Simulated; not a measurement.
# ZnCl2 (model structure): what the settings do to the optical spectrum, part 2 of 2

Settings are changed, step by step, from a base run on ZnCl2 (model structure). The cell was made here by substitution or stacking, whether or not such a phase is known.

DFT, PBE, plane-wave PAW, default files, scalar-relativistic, independent-particle optical response without local fields.

So far. Step 4 (Functional LDA): The static polarisability goes from 1.06 to 1.12 Å, the least direct gap goes from 4.25 to 4.01 eV, the onset goes from 4.25 to 4.01 eV and the strongest peak goes from 10.6 to 10.4 eV, at about the same cost. Step 5 (Settings drawn wide): The static polarisability stays at 1.06 Å, the least direct gap stays at 4.25 eV, the onset stays at 4.25 eV and the strongest peak stays at 10.6 eV, at about the same cost.

## Step 7: Scissors of 0.5 eV (continued)

The absorbance of the free sheet has structure finer than the step of the table below, so its rows give means over 1 eV, whole bins alone (the curve runs from 0 to 12 eV). Peaks (eV: height): base run 6.1: 8.44, 8.5: 11.7, 9.6: 11.3, 10.6: 15.1; scissors of 0.5 eV 6.6: 9.06, 9.0: 12.3, 10.1: 11.8, 11.1: 15.7.

The runs together. Table of absorbance of the free sheet by photon energy; means over each step:

| photon energy (eV) | base run (%) | scissors of 0.5 eV (%) |
| --- | --- | --- |
| 3 | 0 | 0 |
| 4 | 0.350 | 5.5e-4 |
| 5 | 1.50 | 1.18 |
| 6 | 4.83 | 2.54 |
| 7 | 3.72 | 5.36 |
| 8 | 8.60 | 5.80 |
| 9 | 8.98 | 10.2 |
| 10 | 10.4 | 9.60 |
| 11 | 12.8 | 13.3 |

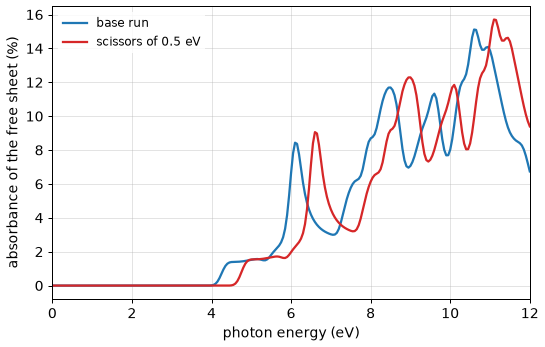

Absorbance of the free sheet against photon energy.

The static polarisability goes from 1.06 to 1.00 Å, the least direct gap goes from 4.25 to 4.75 eV and the onset goes from 4.25 to 4.75 eV, at about the same cost.

## Step 8: Sum at the mesh points, 13×13×1

How good is the plain sum over mesh points?

input.yaml reads:

```yaml
crystal:
  lattice:
    - [3.7287133364, -0.0007849155, 0.0]
    - [0.0051532395, 3.7289627525, 0.0]
    - [0.0, 0.0, 29.1205378896]
  atoms:
    - { symbol: Zn, position: [0.0054296704, 0.5041585755, 0.323175697] }
    - { symbol: Cl, position: [0.0053482256, 0.0042201703, 0.2766415184] }
    - { symbol: Cl, position: [0.505396024, 0.5043741642, 0.3697145994] }
  periodic: [true, true, false]
kpoints:
  mp_grid: { grid: [7, 7, 1] }
scf:
  occupations: { method: fixed }
hamiltonian:
  xc: pbe
  pseudopotentials: { kind: paw }
output:
  optics:
    e_range: [0, 12]
    de: 0.05
    sigma: 0.15
    nscf_kmesh: { grid: [13, 13, 1] }
    kdotp_interpolation: "off"
    bands: { spectra_wanted_up_to: 12 }
```

On the command line:

```bash
dft run input.yaml --threads 4 --pin off --max-ram 8192MiB --backend cpu --events-out ev --progress --plain --runs-dir out
```

Numbers of over 12 decimals in the logs are rounded to 6 here.

What it wrote:

```text
[...]
Crystal: 3 atoms, lattice volume = 404.899 Å³
Basis set: ecut = 420 eV, 7913 PW (Γ)
Bands: 17, of which v1, the nominal top of the filled ones, is band 13 counted from 1 (12 counted from 0)
[...]
k-points: 25 of 49 (time reversal used)
[...]
SCF 1 converged in 9 iterations: F = -5481.478544 eV  dr2 = 9.06e-12
[...]
SCF converged after 9 iterations
Free energy (F): -5481.478544 eV
[...]
Fermi energy:    -7.812880 eV
[...]
(head of the table of spectra)
# eps_inf(xx yy zz) = 1.456848 1.456862 1.434500
# eps_inf_bands = all
# eps_inf_summed_bands(xx yy zz) = 1.436084 1.436098 1.415156
# eps_inf_completed(xx yy zz) = 1.456848 1.456862 1.434500
# k_sum = mesh_points (output.optics.kdotp_interpolation: off)
# eps_inf_relative_error = 0.0026
# f_sum_n_eff(xx yy zz) = 12.534266 12.534316 12.716575 of n_electrons = 26.000000
# f_sum_n_eff_momentum_only(xx yy zz) = 15.377846 15.377988 15.743975
# n_bands = 46
# n_bands_set_by = photon_energy
# valid_up_to_ev = 16.506567
# evaluated_top_ev = 33.300000
# all_electron_strengths = true
# band_completion = completed
# lanczos_steps = 9
# wanted_up_to_ev = 12.000000
```

The job ended after 30 s (4 threads of Intel Xeon 6975P-C (Granite Rapids), shared host; peak memory 1.8 GiB; 2 min of CPU time).

Numbers from this step:

* static polarisability along x: 1.059 Å
* least direct gap on the mesh: 4.251 eV
* bands summed: 46
* spectra valid up to: 16.51 eV
* electrons in the f-sum: 12.53

The sum runs over mesh points 0.13 Å⁻¹ apart with no interpolation, so peaks are partly noise of the mesh and static values carry its error.

The absorbance of the free sheet has structure finer than the step of the table below, so its rows give means over 0.5 eV, whole bins alone (the curve runs from 0 to 12 eV). Peaks (eV: height): base run 6.10: 8.44, 8.50: 11.7, 9.60: 11.3, 10.60: 15.1; sum at the mesh points, 13×13×1 6.35: 7.91, 8.45: 12.3, 9.60: 11.4, 10.65: 15.4.

The runs together. Absorbance of the free sheet against photon energy; means over each step:

| photon energy (eV) | base run (%) | sum at the mesh points, 13×13×1 (%) |
| --- | --- | --- |
| 3.5 | 0 | 0 |
| 4.0 | 0.119 | 0.122 |
| 4.5 | 1.28 | 1.29 |
| 5.0 | 1.51 | 1.50 |
| 5.5 | 1.87 | 1.85 |
| 6.0 | 5.94 | 5.65 |
| 6.5 | 4.49 | 4.57 |
| 7.0 | 3.17 | 3.65 |
| 7.5 | 5.50 | 5.28 |
| 8.0 | 8.48 | 8.33 |
| 8.5 | 11.0 | 11.1 |
| 9.0 | 7.69 | 7.69 |
| 9.5 | 10.3 | 10.3 |
| 10.0 | 9.04 | 9.05 |
| 10.5 | 13.6 | 13.6 |
| 11.0 | 13.3 | 13.3 |
| 11.5 | 9.34 | 9.44 |

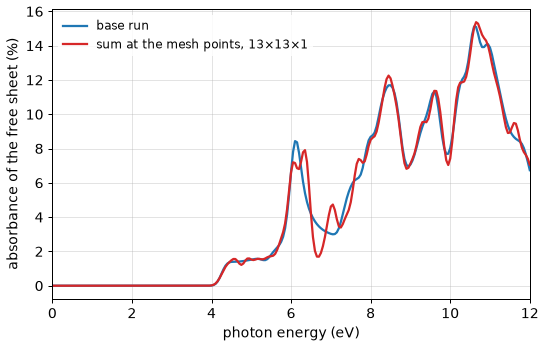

Absorbance of the free sheet, plotted against photon energy.

The static polarisability stays at 1.06 Å and the least direct gap stays at 4.25 eV, in 58 % of the base run's time.

## Step 9: Cost and result

Missteps, static runs and runs along another axis are left out of this table.

Times are for 4 threads of Intel Xeon 6975P-C (Granite Rapids), shared host. The series side by side:

| no. | run | static polarisability along x (Å) | least direct gap on the mesh (eV) | time | memory (GiB) |
| --- | --- | --- | --- | --- | --- |
| 1 | spectrum | 1.059 | 4.251 | 52 s | 2.4 |
| 2 | functional LDA | 1.122 | 4.008 | 54 s | 2.3 |
| 3 | settings drawn wide | 1.059 | 4.251 | 52 s | 2.4 |
| 4 | scissors of 0.5 eV | 1.001 | 4.751 | 48 s | 2.4 |
| 5 | sum at the mesh points, 13×13×1 (k not converged) | 1.059 | 4.251 | 30 s | 1.8 |

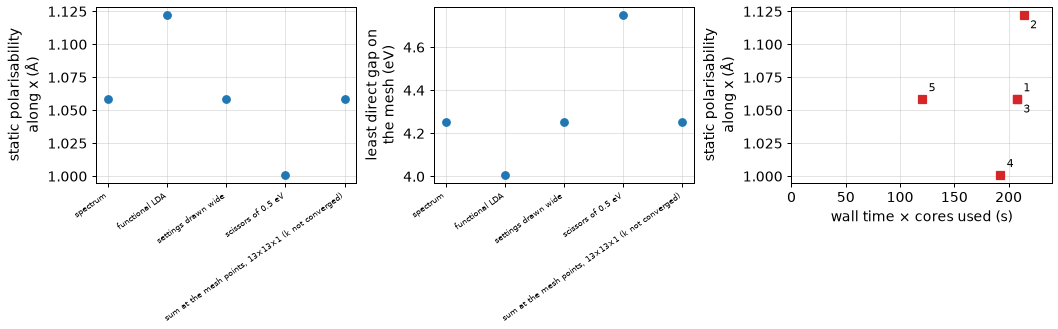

The series as plots; the last panel sets the first result against cost, with the runs numbered as in the table.

## Step 10: Results

* static polarisability along x: 1.06 Å
* onset (0.5 % absorbance, or the direct gap if higher): 4.25 eV
* strongest absorbance peak: 10.6 eV
* peak absorbance: 15.2 %

**Reading.** The static polarisability, missteps apart, moves most in “functional LDA” (+6 %) and “scissors of 0.5 eV” (-5 %). It changes by under 1 % in “sum at the mesh points, 13×13×1” and “settings drawn wide”. In the base run the highest peak of the absorbance is 15.2 % of normally incident light, at 10.62 eV (E ∥ x, up to 12 eV). Across the runs of step 9 the static polarisability along x runs from 1.00 Å (scissors of 0.5 eV) to 1.12 Å (functional LDA), while the wall time spans a factor of 1.8. Excitons and phonon-assisted transitions are missing, and so are local fields; PBE gaps are as a rule too small, which pulls the onset down and the polarisability up. In the base run ε includes the program's bounded estimate of what the bands above those summed add. In the base run the cell is 29.1 Å high, and the in-plane polarisability is (ε − 1) times that height over 4π; a run in another cell uses its own height.

[Logs are printed without paths, hosts, clocks, repeated set-up lines and the standing remarks that a program may print on its own settings, such as how far it seeks lower states.]

[Hosts, paths, dates, database ids (printed as entryN), source tags and the programs' standing remarks are cut or masked in the printed files.]
